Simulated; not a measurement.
# V_O-V_In (+1) in a 80-atom cell of In2O3 (R-3c), part 2 of 2

One charge state (+1) of a complex in In2O3 (R-3c), run in a cell of 80 host atoms with 1 O and 1 In taken out.

Plane-wave PAW DFT, r2SCAN; relaxation and single points of a defect supercell at fixed charge in a uniform background.

So far: Set-up; Relaxing the atoms, r2SCAN.

## 2. Relaxing the atoms, r2SCAN (continued)

Level of this step: plane-wave PAW DFT, r2SCAN; relaxation of all atoms of a defect supercell at fixed charge in a uniform background; PAW set soft_1.

The steps of the relaxation:

```
step  energy less that of the first step (eV)  largest force component (eV/Å)
   1                                   0.0000                          2.6754
   2                                  -2.1207                          1.0224
   3                                  -2.3923                          0.4748
   4                                  -2.4215                          0.6484
   5                                  -2.5991                          0.1558
   6                                  -2.6098                          0.0636
   7                                  -2.6126                          0.0414
   8                                  -2.6118                          0.0478
   9                                  -2.6134                          0.0064
```

Relaxation step 8 was tried and not accepted.

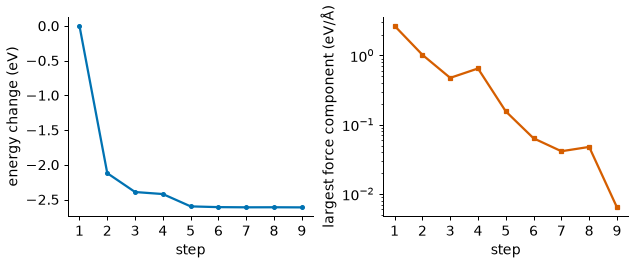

Energy and largest force along the relaxation.

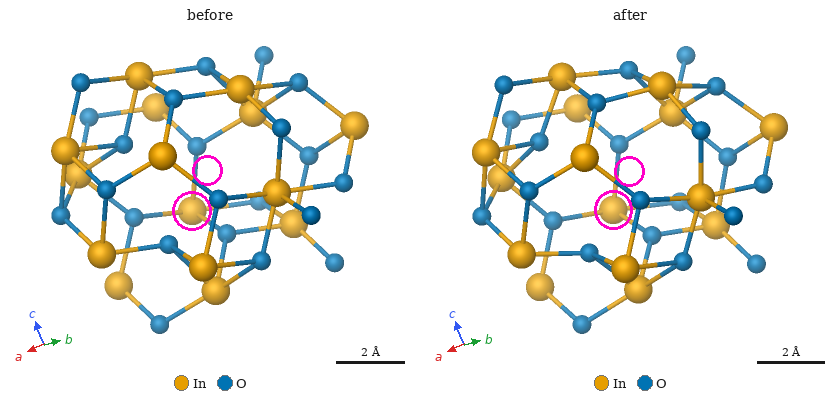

Before and after: the atoms that start within 5 Å of the centre. In53, which moves most, is ringed if it is among them. A ring with no atom in it marks the empty centre.

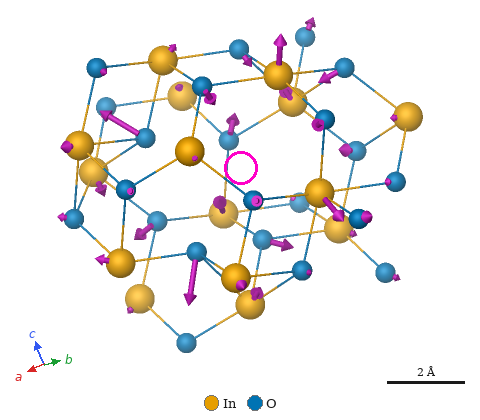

Displacements in the relaxation from the typed sites near the centre, exaggerated, the mean shift taken out; the longest in the cell stands for 0.25 Å. A ring marks the centre wherever it is empty.

The atoms that moved most (Å, from the sites as typed, ahead of the random displacement, the mean shift of all atoms taken out):

```
atom      dx      dy      dz  length
In53  -0.012   0.003   0.246   0.246
 O54   0.106   0.211   0.002   0.237
 O55   0.146  -0.179   0.006   0.231
In72  -0.057   0.167   0.110   0.208
In12  -0.064  -0.119   0.109   0.174
In11   0.020  -0.092  -0.120   0.153
 O77   0.111   0.016  -0.084   0.140
 O18  -0.053  -0.109  -0.056   0.133
```

The largest force component ends at 0.0064 eV/Å, within the tolerance of 0.02 eV/Å. The energy fell by 2.61 eV, counted from the randomly displaced start.

The atoms nearest to the centre after the run:

```
atom  distance (Å)
 O18         2.505
 O50         2.563
In11         2.687
 O54         2.832
 O55         2.832
In72         2.965
  O6         3.051
 O58         3.209
In12         3.239
 O57         3.262
```

## 3. Single point

The relaxed structure is kept and the sampling changed to a 2×2×2 shifted mesh. This run also reports how far each state near the gap is spread, and the spin density at the nuclei.

The sampling is now a 2×2×2 shifted mesh.

qp1_M2.point/input.yaml reads:

```yaml
crystal:
  checkpoint: "../qp1_M2.relax.run"
  host: checkpoint
total_charge: 1
basis:
  ecutwfc: 500
  xc_grid: 2
hamiltonian:
  xc: r2scan
  pseudopotentials: { kind: paw, paw: { folder: soft_1 } }
kpoints:
  mp_grid: { grid: [2, 2, 2], shift: [0.5, 0.5, 0.5] }
magnetization:
  spin_polarized: true
  initial_magnetization: 2
  spin_locking: { lock_magnetization: hard }
scf:
  occupations: { method: fermi_dirac, width: 0.01 }
  max_iter: 100
output:
  forces: true
  eigenvalues: true
  charged_corrections:
    epsilon: [5.22, 5.22, 4.98]
    static_epsilon: [12.14, 12.14, 15.15]
    defect_position: [0.600914, 0.276766, 0.702619]
  eigenstates: { localisation: true }
  populations: true
  efg: {}
checkpoint:
  read: "../qp1_M2.relax.run"
  write: "../qp1_M2.point.run"
  compress: false
  write_wavefunctions: false
  write_every: 100000
```

Command:

```console
$ dft run input.yaml --threads 9 --pin off --max-ram 37683MiB --backend cuda --events-out ev --progress --plain --runs-dir out
```

Numbers of over 12 decimals in the logs are rounded to 6 here.

What it wrote:

```text
[...]
crystal.checkpoint: the structure is that of <dir>, a `relax` run, at its step 9: its result, under r2scan at a charge of 1 e; 78 atoms read, 0 with a starting moment; crystal.structure_sha256 for this input is
In: output.efg is read without spin–orbit coupling, which moves field gradients at and beside such atoms by some per cent and up to a factor of two; PAW files take it under magnetization.noncollinear and magnetization.spin_orbit
[...]
GPU FFT provider: cuFFT
GPU libraries: cuBLAS 13.8.2, cuFFT 12.4.0, cuSOLVER 12.3.4
Crystal: 78 atoms, lattice volume = 1020.616 Å³
Basis set: ecut = 500 eV, 25859 PW (Γ), exchange–correlation on 180×180×180 points (8 copies of the dense FFT grid, shifted against one another)
Bands: 421, of which v1, the nominal top of the filled ones, is band 342 counted from 1 (341 counted from 0)
Symmetry: 1 space group operations
[...]
k-points: 4 of 8 (time reversal used)
[...]
Stability of the state it starts from, as read at its close in the collinear treatment: not read, because the mixer in use, unlike msr1, does not test its closes by its own steps (another_mixer); its run was given moments
Starting moments: Σ|m| = 2 μB on 78 of 78 sites; this step starts from the density that it was given
[...]
GPU buffer pool allocated for 729000 grid points (all kernels)
[...]
SCF iter   9: F=-200715.084578 eV  HF=-200715.084578 eV  |F-HF|=2.24e-8  |Δ(HF+E_count)|=   7.54e-8  Δρ=1.76e-6 (↑1.50e-6 ↓1.76e-6)  dr2=7.95e-8  dr2_τ=9.57e-10  dr2_m=2.32e-9  M=2.000 μB ∫|m|=2.306 μB  ethr=1.46e-11  ⟨swp⟩=2.9  Hψ=11700  notcnv=0
SCF 1 converged in 9 iterations: F = -200715.084578 eV  dr2 = 7.95e-8
[...]
this state was not tested for a lower state beside it, because the mixer in use, unlike msr1, does not test its closes by its own steps (another_mixer; see scf.mixing.algorithm and scf.lower_state_search)
SCF converged after 9 iterations
Magnetization: 2.0000 μB (343.0000 up, 341.0000 down)
Absolute magnetization: 2.3122 μB (∫|ρ↑−ρ↓|, with the PAW one-centre terms)
[...]
Per-site moments (μB) at R_I (Å): [(0.000291566, 0.875079), (0.000130428, 0.845748), (-0.000247688, 0.877372), [... 75 left out ...]
Free energy (F): -200715.084578 eV
[...]
Internal energy: -200715.084578 eV  (E = F + TS)
E sigma→0 (E₀):  -200715.084578 eV
Fermi energy:    8.524860 (↑ 9.203137, ↓ 8.524857) eV
[...]
--- Forces (eV/Å), atoms counted from 1 ---
  atom   1  In    -0.00041717     0.00143383     0.00128402
  atom   2  In    -0.00544503     0.00085547     0.00387954
  [... 3 atoms left out ...]
  atom   6  O     -0.00748507     0.00347604     0.00260537
  [... 4 atoms left out ...]
  atom  11  In    -0.00169983     0.00549618     0.00932722
  atom  12  In    -0.00625493    -0.00521888    -0.00746168
  [... 5 atoms left out ...]
  atom  18  O      0.00769689     0.01504752     0.01002338
  [... 31 atoms left out ...]
  atom  50  O      0.00876058    -0.01740544     0.00940749
  [... 3 atoms left out ...]
  atom  54  O     -0.02017207     0.00431191    -0.00348903
  atom  55  O     -0.00149665     0.00706648    -0.00149986
  [... 1 atom left out ...]
  atom  57  O     -0.01812684    -0.00771970    -0.00150545
  atom  58  O      0.01449795    -0.01649885     0.00316437
  [... 13 atoms left out ...]
  atom  72  In     0.01054078    -0.00735193    -0.00839160
  [... 6 atoms left out ...]
  max |Σ_I F_I| component: 8.36e-4 eV/Å
--- PAW observables at the nuclei: V_zz in 10²¹ V/m², potentials from the cell's mean, atoms counted from 1 ---
  [... 10 lines on atoms farther from the defect left out ...]
  atom   6  O  V_zz =    -4.508917   η = 0.2261   by run symmetry: allowed
            electrostatic potential = -626.639355 V   contact ρ = 2156.693756 e/Å³   contact ρ_s (e/Å³): all electrons -0.018854, valence -0.020442
  [... 8 lines on atoms farther from the defect left out ...]
  atom  11  In V_zz =   +12.975446   η = 0.4733   by run symmetry: allowed
[...]
atom  12  In V_zz =   +11.152721   η = 0.3284   by run symmetry: allowed
[...]
atom  18  O  V_zz =    -7.175554   η = 0.8496   by run symmetry: allowed
[...]
atom  50  O  V_zz =    -6.558402   η = 0.5885   by run symmetry: allowed
[...]
atom  54  O  V_zz =   +18.779598   η = 0.3260   by run symmetry: allowed
[...]
atom  55  O  V_zz =   +18.744596   η = 0.3190   by run symmetry: allowed
[...]
atom  57  O  V_zz =    -3.835751   η = 0.5172   by run symmetry: allowed
[...]
atom  58  O  V_zz =    -4.602539   η = 0.7807   by run symmetry: allowed
[...]
atom  72  In V_zz =   +16.651908   η = 0.3123   by run symmetry: allowed
[...]
F Makov-Payne    = n/a  (the rows are of the electrons' constant alone; dft place-levels tells what screens the charge)
[...]
--- Band table (eV; the first three rows and the last of 8) ---
[...]
[... further k-points left out ...]
--- Löwdin populations: 78 sites ---
  site symbol       q [e]    m [muB]
     0     In     11.7345    -0.0014
     1     In     11.7370    -0.0008
  [... 3 atoms left out ...]
     5      O      6.7701    -0.0011
  [... 4 atoms left out ...]
    10     In     11.7365    -0.0020
    11     In     11.7505    -0.0009
  [... 5 atoms left out ...]
    17      O      6.7742     0.0281
  [... 31 atoms left out ...]
    49      O      6.7867     0.0156
  [... 3 atoms left out ...]
    53      O      6.4609     0.8125
    54      O      6.4609     0.8113
  [... 1 atom left out ...]
    56      O      6.7709     0.0018
    57      O      6.7750     0.0072
  [... 13 atoms left out ...]
    71     In     11.7366    -0.0009
  [... 6 atoms left out ...]
  spilling = 0.003666 (of n_electrons = 684.000000)
```

Wall time 22 s (1 × NVIDIA H100 80GB HBM3 with 9 threads of AMD EPYC 7R13 (Zen 3), shared host); peak memory 3.3 GiB.

Reading the cycles: dr2 is the Hartree energy of the density residual (eV), the measure of convergence; HF is the Harris–Foulkes estimate of the energy, which meets the free energy F at convergence.

Under r2SCAN at a 2×2×2 shifted mesh the largest force component on this structure is 0.03 eV/Å.

From eigenstates.tsv, first k-point; energies on the run's zero. The participation number counts the atoms that a state is spread over, of 78; bands count from 0.

```
spin  band  energy (eV)  occupation  participation  largest share on  share
down   335        8.026        1.00           32.7               O47   0.08
down   336        8.065        1.00           16.7               O18   0.15
down   337        8.143        1.00           12.5               O50   0.18
down   338        8.158        1.00           13.3               O77   0.18
down   339        8.269        1.00            5.9               O18   0.31
down   340        8.309        1.00            4.9               O77   0.41
down   341        8.737        0.00            4.5               O54   0.33
down   342        9.008        0.00            3.6               O55   0.37
down   343       10.202        0.00           65.5              In72   0.05
down   344       11.807        0.00           28.7              In72   0.14
down   345       12.505        0.00           32.1              In72   0.13
  up   337        7.999        1.00           29.1               O47   0.09
  up   338        8.033        1.00           16.3               O77   0.17
  up   339        8.120        1.00           13.9               O50   0.17
  up   340        8.126        1.00           12.7               O18   0.19
  up   341        8.203        1.00            7.7               O77   0.29
  up   342        8.233        1.00            5.9               O50   0.36
  up   343       10.170        0.00           66.0              In72   0.05
  up   344       11.796        0.00           29.1              In72   0.13
  up   345       12.466        0.00           32.4              In72   0.13
  up   346       12.990        0.00           27.7              In72   0.09
  up   347       13.366        0.00           44.1              In24   0.08
```

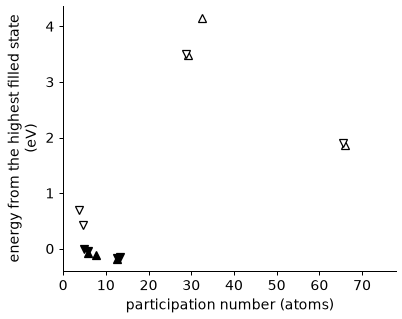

States next to the filling edge at the first k-point: energy against spread. Filled marks are occupied, open marks empty; triangles up and down are the spins.

Under r2SCAN at the first k-point of a 2×2×2 shifted mesh, the highest filled state is spin down, spread over 5 of 78 atoms, and the lowest empty one, 0.43 eV above it, is spin down, spread over 5 of 78 atoms.

Valence electrons by atom (Löwdin), nearest atoms first, with the excess over far atoms of the same element, which can also hold differences between inequivalent host sites (the log counts sites from 0):

```
atom  distance from the centre (Å)  electrons  excess
 O18                          2.50      6.774  -0.004
 O50                          2.56      6.787   0.009
In11                          2.69     11.737   0.005
 O54                          2.83      6.461  -0.317
 O55                          2.83      6.461  -0.317
In72                          2.96     11.737   0.005
  O6                          3.05      6.770  -0.008
 O58                          3.21      6.775  -0.003
```

The largest moments in the atoms' spheres: O54 0.70, O55 0.70, O64 0.12, O5 0.12, O77 0.06, O18 0.03 μB.

Isotropic hyperfine couplings from the contact spin densities (Fermi contact term with core polarisation, no dipolar part), the largest:

```
atom  isotope  distance from the centre (Å)  contact spin density (e/Å³)  A (MHz)
In42    115In                          4.01                        -1.16    -84.6
In70    115In                          4.55                        -1.12    -82.1
In44    115In                          3.51                       -0.911    -66.5
In14    115In                          4.33                       -0.883    -64.5
In69    115In                          4.16                       -0.677    -49.4
In24    115In                          5.65                       -0.633    -46.2
In41    115In                          3.54                       -0.574    -41.9
 O54      17O                          2.83                        0.727    -32.7
 O55      17O                          2.83                        0.725    -32.5
In61    115In                          5.22                       -0.210    -15.3
```

From the caveats of place-levels on the r2SCAN run of this state at a 2×2×2 shifted mesh, each cut to its opening words:

- charge +1 (2 μB): it parts from the run at its places by a charge that spreads by about 2.4 Å along one vector (1.6 Å or more is wide), by its potential at epsilon [5.22, 5.22, [...]
- charge +1 (2 μB): its alignment with the host at atomic sites is doubtful: the mean over the far sites moves by -0.0564 eV from their farther parts to their nearer, more than [...]
- charge +1 (2 μB): the far atoms show a dipole or second moment of the defect's charge, for which the correction takes or leaves out 0.344 eV: further moments aren't read, and [...]
- charge +1 (2 μB): its displacements don't fall off away from the defect: farther atoms stand 0.042 Å off the host's places
- charge +1 (2 μB): flagged: stability check not made

## 4. Summary of results

```yaml
charge: +1
total_moment: 2.00 μB, locked in the input
energy_gained_in_the_first_finished_relaxation_of_this_state_as_set_up: 2.61 eV, from the randomly displaced start
largest_displacement_from_the_ideal_sites: 0.25 Å
atoms_nearest_to_the_centre: O 2.50, O 2.56, In 2.69, O 2.83, O 2.83, In 2.96 Å
correction_by_place_levels_image_charge_and_alignment_r2scan: -0.33 eV
highest_filled_state_at_the_first_k_point: spin down, spread over 5 of 78 atoms
lowest_empty_state_at_the_first_k_point: 0.43 eV above it, spin down, spread over 5 of 78 atoms
largest_moment_in_an_atom_s_sphere: 0.70 μB on O54; 1 other comes within a tenth of that
largest_contact_hyperfine_coupling: -85 MHz (115In, In42)
```

In words: At charge +1 the cell relaxes by 2.61 eV from its start (a figure that depends in part on that start) in its first finished relaxation; after the last one (r2SCAN) atoms stand up to 0.25 Å from the ideal sites; at the first k-point the highest filled state is spread over 5 of 78 atoms and the lowest empty one lies 0.43 eV above it. place-levels (r2SCAN) holds charge +1 at 2 μB (lowest) and 0 μB (0.54 eV over the lowest), and puts (+1/0) at 0.43 eV above the valence top, with a gap of 1.80 eV. The energy fell by 2.613 eV from the randomly displaced start; against the sites as typed, In53 ends farthest off, by 0.25 Å, once the mean shift is taken out. Against a neutral run at the same places, place-levels reads the difference in charge as wide (2.41 Å where it is widest against the cell, wide from 1.57 Å); the carrier so read can be that of either run. What this leaves open: r2SCAN makes the gap too small and tends to spread out bound carriers; spin–orbit coupling, which can matter with heavy atoms, is left out.

[Logs are printed without paths, hosts, clocks, repeated set-up lines and the standing remarks that a program may print on its own settings, such as how far it seeks lower states.]

[Hosts, paths, dates, database ids (printed as entryN), source tags and the programs' standing remarks are cut or masked in the printed files.]

[A defect's name tells the site on which it was built; relaxed atoms can leave that site.]

[For some hosts the program warned that the k-mesh of the response run may be too coarse for force constants and the static dielectric constant; such warnings are not shown here.]
